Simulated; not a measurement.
# Band-structure calculation of BaN2

- system: BaN2 (6 atoms in the cell)
- method: DFT r2SCAN, scalar-relativistic, plane waves, PAW, no spin polarisation

The structure derives from an entry of the Crystallography Open Database. Figures and captions count atoms from 1; the log counts them from 0 in places.

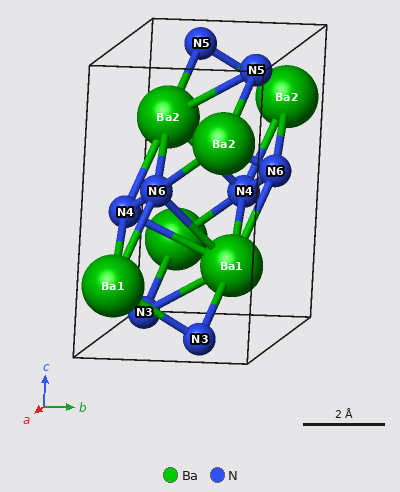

Fig. 1: The input geometry (ball-and-stick view of the cell 2 times as large as that of the calculation, set on its symmetry axes, seen slightly off an axis; atoms are numbered from 1 in the order of the input). An atom can appear more than once, as a periodic image.

### Results in brief

| quantity | value |
| --- | --- |
| outcome | converged |
| space group (tolerance 0.01 Å) | C2/c (15) |
| electrons treated | 40 |
| free energy | −13472.1477 eV |
| Fermi energy | 9.457 eV |
| gap on the k-point mesh | none (metallic) |
| pressure | 0.00 GPa |
| largest force (length of the vector) | 0.001 eV/Å |
| hardware | 1 thread of Arm Neoverse V1, 24 GiB of memory available, shared host |
| wall time | 6.6 min |
| peak memory | 1.7 GiB |

### Input file
```yaml
crystal:
  lattice:
    - [3.5818026367, -2.2034700216, 0.0016336623]
    - [3.5818026367, 2.2034700216, 0.0016336623]
    - [-1.8525214184, 0.0, 7.0198892467]
  atoms:
    - { symbol: Ba, position: [0.7945761249, 0.2054238751, 0.25] }
    - { symbol: Ba, position: [0.2054238751, 0.7945761249, 0.75] }
    - { symbol: "N", position: [0.1502087507, 0.4438135254, 0.0450190391] }
    - { symbol: "N", position: [0.5561864746, 0.8497912493, 0.4549809609] }
    - { symbol: "N", position: [0.8497912493, 0.5561864746, 0.9549809609] }
    - { symbol: "N", position: [0.4438135254, 0.1502087507, 0.5450190391] }
basis:
  ecutwfc: 500
kpoints:
  mp_grid: { grid: [10, 10, 6] }
  band_path:
    path:
      - [[0.0, 0.0, 0.0], [-0.35117764, 0.35117764, 0.0]]
      - [[-0.64882236, -0.35117764, 0.0], [-0.5, -0.5, 0.0], [0.0, 0.0, 0.0], [-0.5, -0.5, 0.5], [-0.67425137, -0.32574863, 0.5]]
      - [[-0.32574863, 0.32574863, 0.5], [0.0, 0.0, 0.5], [0.0, 0.0, 0.0]]
      - [[-0.5, 0.0, 0.5], [0.0, 0.0, 0.0], [-0.5, 0.0, 0.0]]
    npoints: 14
hamiltonian:
  xc: r2scan
scf:
  occupations: { method: gaussian, width: 0.1 }
  n_extra_bands: 15
output:
  forces: true
  stress: true
  eigenvalues: true
  populations: true
  dos: { projected: true, de: 0.02, nscf_kmesh: { grid: [15, 15, 9] } }
  bader: true
  write_density: true
  write_potential: true
  elf: true
  volumetric_format: npy
```

Launch command:
```bash
dft run input.yaml --threads 1 --pin off --max-ram 2560MiB --backend cpu --events-out ev --progress --plain --runs-dir out
```

### Output
```
scf.n_extra_bands = 15 over 20 filled bands (N_el = 40.0): the run solves 35 bands
Engine: dft, aarch64-unknown-linux-gnu
Pseudopotentials: kind: paw
Pseudopotential: Ba, paw, valence charge 10, recommended cutoff 500 eV (meta_gga), Ba.paw
Pseudopotential: N, paw, valence charge 5, recommended cutoff 500 eV (meta_gga), N.paw
Functional definition: r2SCAN
  parameter k0 = 0.174
  parameter k1 = 0.065
  parameter a1 = 4.9479
  exchange = r2scan_x(k0 = k0, k1 = k1, a1 = a1)
  correlation = r2scan_c
Crystal: 6 atoms, lattice volume = 110.821 Å³
Basis set: ecut = 500 eV, 2805 PW (Γ), exchange–correlation on 128×128×216 points (64 copies of the dense FFT grid, shifted against one another)
Bands: 35, of which v1, the nominal top of the filled ones, is band 20 counted from 1 (19 counted from 0)
Symmetry: 4 space group operations
Space group: C2/c (ITA 15), of the structure as read, at distance tolerance 4.8e-5 Å
k-points: 172 of 600
Non-local potential: Ba, projectors of the file, l = 0: 3, l = 1: 2, l = 2: 2, l = 3: 2
Non-local potential: N, projectors of the file, l = 0: 2, l = 1: 2, l = 2: 1
PAW form: soft (Blöchl's): semilocal exchange-correlation on the pseudo side does not see the compensation charge
PAW frozen core: Ba, regenerated for the run's functional (the file was generated under x = pbe(κ = 0.804, μ = 0.2195149727645171), c = pbe(β = 0.06672455060314922))
PAW frozen core: N, regenerated for the run's functional (the file was generated under x = pbe(κ = 0.804, μ = 0.2195149727645171), c = pbe(β = 0.06672455060314922))
PAW one-centre angular grid: Ba, 302 points (default); XC on 160 Gauss nodes
PAW one-centre angular grid: N, 302 points (default); XC on 160 Gauss nodes
Initial density: superposition of atomic densities (neutral atoms: chi_scale 0, normalization atom), corrected by the library's trained network
Initial wavefunctions: pseudopotential atomic-orbital guess
Functional: x = r2scan, c = r2scan; τ floored in thin density (d = 2e-4 eV/Å³)
SCF iter   1: F=—  HF=-13472.014941 eV  |F-HF|=—  |Δ(HF+E_count)|=         —  Δρ=8.63e-3  dr2=5.05e-2  dr2_τ=5.06e-1  ethr=1.77e-3  ⟨swp⟩=6.5  Hψ=33030  notcnv=0  defer=708
preconditioner: auto → Kerker (q_TF=auto, 2.302 Å⁻¹)  [metal: Δε(μ)=0.003 eV  Ē_g=14.119 eV  σ=0.100 eV  W_gap=0.02  n_scr=28 (ndim 8)  ℏωp=20.0 eV  f_vac=0.000  D(μ)=2.94/eV (n_scr^D=20)]
SCF iter   2: F=—  HF=-13472.151100 eV  |F-HF|=—  |Δ(HF+E_count)|=   1.36e-1  Δρ=5.11e-3  dr2=2.32e-2  dr2_τ=6.38e-4  ethr=1.26e-4  ⟨swp⟩=2.0  Hψ=11588  notcnv=0  defer=1484
SCF iter   3: F=—  HF=-13472.147216 eV  |F-HF|=—  |Δ(HF+E_count)|=   3.88e-3  Δρ=1.25e-3  dr2=1.47e-3  dr2_τ=3.60e-4  ethr=5.79e-5  ⟨swp⟩=3.0  Hψ=9060  notcnv=0  defer=1484
SCF iter   4: F=—  HF=-13472.147582 eV  |F-HF|=—  |Δ(HF+E_count)|=   3.67e-4  Δρ=5.50e-4  dr2=3.06e-4  dr2_τ=1.22e-5  ethr=3.67e-6  ⟨swp⟩=2.8  Hψ=7701  notcnv=0  defer=1484
SCF iter   5: F=—  HF=-13472.147734 eV  |F-HF|=—  |Δ(HF+E_count)|=   1.51e-4  Δρ=1.09e-4  dr2=2.16e-5  dr2_τ=8.67e-7  ethr=7.64e-7  ⟨swp⟩=3.0  Hψ=7347  notcnv=0  defer=1484
SCF iter   6: F=—  HF=-13472.147743 eV  |F-HF|=—  |Δ(HF+E_count)|=   9.66e-6  Δρ=3.16e-5  dr2=1.00e-6  dr2_τ=7.87e-8  ethr=5.39e-8  ⟨swp⟩=2.9  Hψ=7935  notcnv=0  defer=1484
SCF iter   7: F=-13472.147744 eV  HF=-13472.147744 eV  |F-HF|=2.06e-8  |Δ(HF+E_count)|=   5.21e-7  Δρ=5.89e-6  dr2=5.01e-8  dr2_τ=1.61e-9  ethr=2.50e-10  ⟨swp⟩=18.9  Hψ=57672  notcnv=0
SCF 1 converged in 7 iterations: F = -13472.147744 eV  dr2 = 5.01e-8
  greatest PAW one-centre occupation: 0.947 electrons in one spin orbital (limit 2), on the Ba atom at site 1 (counted from 0), in its partial waves of l = 0
NSCF: frozen V_eff on 130 k-points
NSCF: frozen V_eff on 544 k-points
SCF converged after 7 iterations
Free energy (F): -13472.147744 eV
Harris-Foulkes:  -13472.147744 eV  (|F-HF|=2.06e-8)
Internal energy: -13472.132248 eV  (E = F + TS)
E sigma→0 (E₀):  -13472.139996 eV
Entropy (-TS):   -0.015496 eV (-2.583 meV/atom)
Fermi energy:    9.457264 eV
--- Per-component energies (eV) ---
  E_band       = -123.783406
  E_kinetic    = 857.383397
  E_local      = -1503.813876  (includes V_loc(G=0)·N_el)
  E_nonlocal   = 296.180881
  E_hartree    = 485.414171
  E_xc         = -550.411821
  E_vxc        = -631.869721  (∫ρ·V_xc dr)
  E_paw        = -11017.694458  (= ΣΔE_a)
  E_vpaw       = -147.718513  (= ΣTr[D̂ρ^β])
  E_aug_tail   = 0.000070  (compensation charges beyond the density's cutoff)
  E_vtau       = 35.225781  (kinetic-family band-sum trace: ∫τ·v_τ [+ j·A + Jᵃ·Aᵃ] dr)
  E_ewald      = -2039.213185
  E_core_change = 0.022573  (= ΣΔE_core)
  E_smearing   = -0.015496  (= −TS)
  E_closure    = 0.000000  (closes the sum)
  Σ components = -13472.147744   (vs F -13472.147744, Δ=0.00e0)
--- Forces (eV/Å), atoms counted from 1 ---
  atom   1  Ba     0.00000000    -0.00014965    -0.00000000
  atom   2  Ba    -0.00000000     0.00014965     0.00000000
  atom   3  N      0.00046871    -0.00137420     0.00025841
  atom   4  N     -0.00046871    -0.00137420    -0.00025841
  atom   5  N     -0.00046871     0.00137420    -0.00025841
  atom   6  N      0.00046871     0.00137420     0.00025841
  max |Σ_I F_I| component: 0.00e0 eV/Å
--- Stress (GPa, compression-positive) ---
        0.003670       0.000000      -0.000170
        0.000000       0.006614       0.000000
       -0.000170       0.000000       0.003822
  P = ⅓ Tr σ = 0.0047 GPa (0.047 kbar)
--- Band table (eV; the first three rows and the last of 172) ---
  k-point 0: bands = ["-19.3653", "-19.2116", "-13.9997", "-13.8059", "-4.4734", "-4.0769", "-4.0758", "-4.0614", "-3.9898", "-3.9046", "-1.5134", "-1.5086", "1.9853", "2.2239", "2.3679", "2.3894", "2.8402", "3.0716", "8.7266", "8.7295", "8.9948", "9.8615", "12.1595", "12.6795", "13.2818", "13.2979", "13.5842", "13.9926", "14.1896", "14.5867", "15.1877", "16.0096", "16.0974", "16.2917", "17.1512"]
  k-point 1: bands = ["-19.3553", "-19.2222", "-13.9863", "-13.8184", "-4.4482", "-4.1139", "-4.0768", "-4.0543", "-3.9819", "-3.9093", "-1.5113", "-1.5079", "2.0155", "2.1545", "2.1866", "2.6120", "2.8142", "3.1053", "8.7635", "8.7799", "8.9905", "9.7311", "12.1265", "12.6402", "12.8877", "13.2728", "13.9928", "14.1173", "14.4185", "14.5774", "15.3076", "15.9694", "16.1526", "16.1549", "16.9662"]
  k-point 2: bands = ["-19.3280", "-19.2512", "-13.9498", "-13.8530", "-4.3791", "-4.1884", "-4.0755", "-4.0614", "-3.9626", "-3.9223", "-1.5073", "-1.5062", "2.0087", "2.0112", "2.2251", "2.5809", "2.9404", "3.1419", "8.8508", "8.9255", "8.9758", "9.4462", "12.0013", "12.2156", "13.0192", "13.2972", "14.1331", "14.5103", "14.7104", "14.7700", "15.3545", "15.7557", "16.1360", "16.3352", "16.6373"]
  k-point 171: bands = ["-19.1835", "-19.1835", "-13.9557", "-13.9557", "-4.6536", "-4.6536", "-4.4505", "-4.4505", "-4.3944", "-4.3944", "-1.2232", "-1.2232", "2.2159", "2.2159", "2.5186", "2.5186", "3.3393", "3.3393", "8.2163", "8.2163", "10.3470", "10.3470", "13.4162", "13.4162", "14.2893", "14.2893", "14.8487", "14.8487", "15.4080", "15.4080", "16.4568", "16.4568", "16.7163", "16.7163", "17.4178"]
--- Löwdin populations: 6 sites ---
  site symbol       q [e]
     0     Ba      8.2312
     1     Ba      8.2312
     2      N      5.5863
     3      N      5.5863
     4      N      5.5863
     5      N      5.5863
  spilling = 0.029809 (of n_electrons = 40.000000)
--- Bader charges: 6 sites ---
  site symbol  charge [e]  shift [e]
     0     Ba      1.3546     0.0000
     1     Ba      1.3546     0.0000
     2      N     -0.6773     0.0000
     3      N     -0.6773     0.0000
     4      N     -0.6773     0.0000
     5      N     -0.6773     0.0000
  estimated error of the sums over rays = 1.0e-4 e
```

### File bader_charges.tsv
```
# site	symbol	x_ang	y_ang	z_ang	partial_charge_e	electrons	volume_ang3	relative_density_drop	shared_charge_e	partial_wave_shift_e
# quadrature_error_electrons = 1.0e-4
0	Ba	3.1187	-1.2982	1.7566	1.35457	54.64543	25.63	-	1.35457	0.00000
1	Ba	2.1924	1.2982	5.2666	1.35456	54.64544	25.63	-	1.35456	0.00000
2	N	2.0443	0.6469	0.3170	-0.67729	7.67729	14.89	-	-0.67729	0.00000
3	N	4.1931	0.6469	3.1962	-0.67729	7.67729	14.89	-	-0.67729	0.00000
4	N	3.2668	-0.6469	6.7062	-0.67727	7.67727	14.89	-	-0.67727	0.00000
5	N	1.1180	-0.6469	3.8269	-0.67728	7.67728	14.89	-	-0.67728	0.00000
```

### File populations.tsv
```
# site	symbol	l	j	q
# orbitals = lowdin
# n_electrons = 40.000000
# spilling = 0.029809
0	Ba	0_5S	-	1.953885
0	Ba	0_6S	-	0.322901
0	Ba	1_5P	-	5.954392
1	Ba	0_5S	-	1.953885
1	Ba	0_6S	-	0.322901
1	Ba	1_5P	-	5.954392
2	N	0_2S	-	1.571626
2	N	1_2P	-	4.014696
3	N	0_2S	-	1.571626
3	N	1_2P	-	4.014696
4	N	0_2S	-	1.571626
4	N	1_2P	-	4.014696
5	N	0_2S	-	1.571626
5	N	1_2P	-	4.014696
```

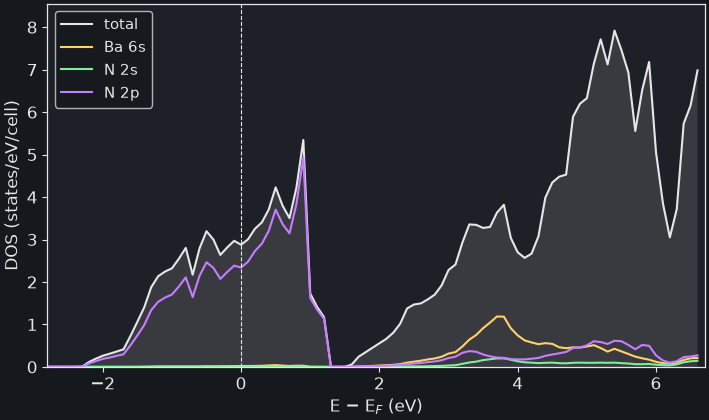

Fig. 2: Density of states (projected on Löwdin-orthogonalised atomic shells), with energies from the Fermi level. There are states at the Fermi level: a metal at this level of theory.

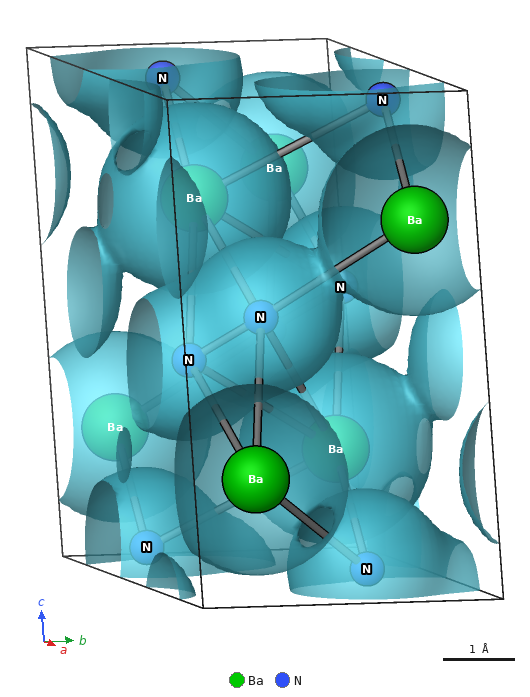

Fig. 3: Isosurface of the valence electron density at 0.2 e/Å³ (cyan), seen slightly off an axis. Sticks mark near contacts. The outline is the cell set on symmetry axes. At this value the density is joined into chains; it holds about 85 % of the electrons treated as valence (semicore included). It is pinched off along the Ba–N (2.90 Å) and Ba–N (2.95 Å) contacts. On the grid the lowest density along these lines, outside the cores, is 3.4 e/Å³ (N–N, 1.22 Å), 0.23 e/Å³ (Ba–N, 2.65 Å), 0.15 e/Å³ (Ba–N, 2.90 Å) and 0.14 e/Å³ (Ba–N, 2.95 Å). The fields are those of the smooth PAW valence density.

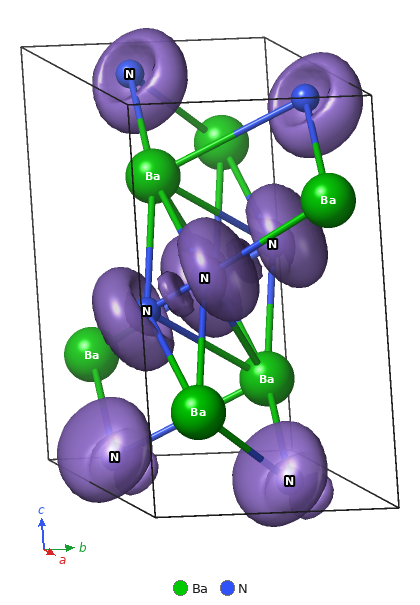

Fig. 4: Isosurface of the electron localisation function at 0.75 (purple), seen slightly off an axis. Only the valence region is drawn (cores and ρ < 0.01 e/Å³ removed). Sticks mark near contacts. The outline is the cell set on symmetry axes. Values along the shortest contacts: N–N (1.22 Å): the ELF peaks at about 0.85 between the atoms (inside overlapping PAW spheres, so only a guide) (a double or triple bond). Ba–N (2.65 Å): the ELF is about 0.10 at the midpoint (no shared pair; the contact is polar).

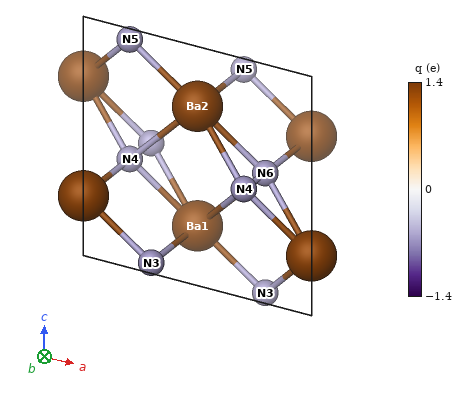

Fig. 5: Bader charges, as the colour of each atom (ball-and-stick view of the cell 2 times as large as that of the calculation, set on its symmetry axes, along the b axis; atoms are numbered from 1 in the order of the input). By element: Ba +1.35 and N −0.68 e.
